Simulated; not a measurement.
# RuP₄: crystal structure

RuP₄ (space group P2₁/c, No. 14); a = 4.662 Å, b = 4.658 Å, c = 7.085 Å and β = 99.4°. This is the relaxed structure, by PBEsol.

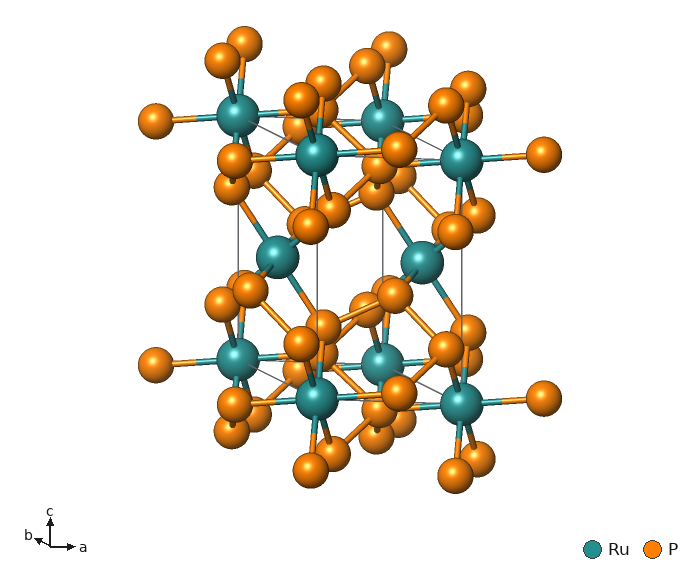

Thin lines mark the conventional cell. Atoms beyond the cell are drawn where they complete the neighbours of those inside.

Each Ru has six P neighbours, 2.35–2.40 Å away, at the corners of a distorted octahedron. The RuP₆ octahedra share corners with one another. Taken together, the bonds run through the whole crystal in three dimensions.

With 2 formula units in a cell of 151.8 Å³ the density is 4.92 g/cm³. Whether RuP₄ takes this structure at room conditions isn't tested here.

The run (cell relaxation, PBEsol, P4Ru, 10 atoms, k-mesh 6×6×4, cutoff 420 eV) took 26 s on 4 threads of Arm Neoverse V2, shared host.
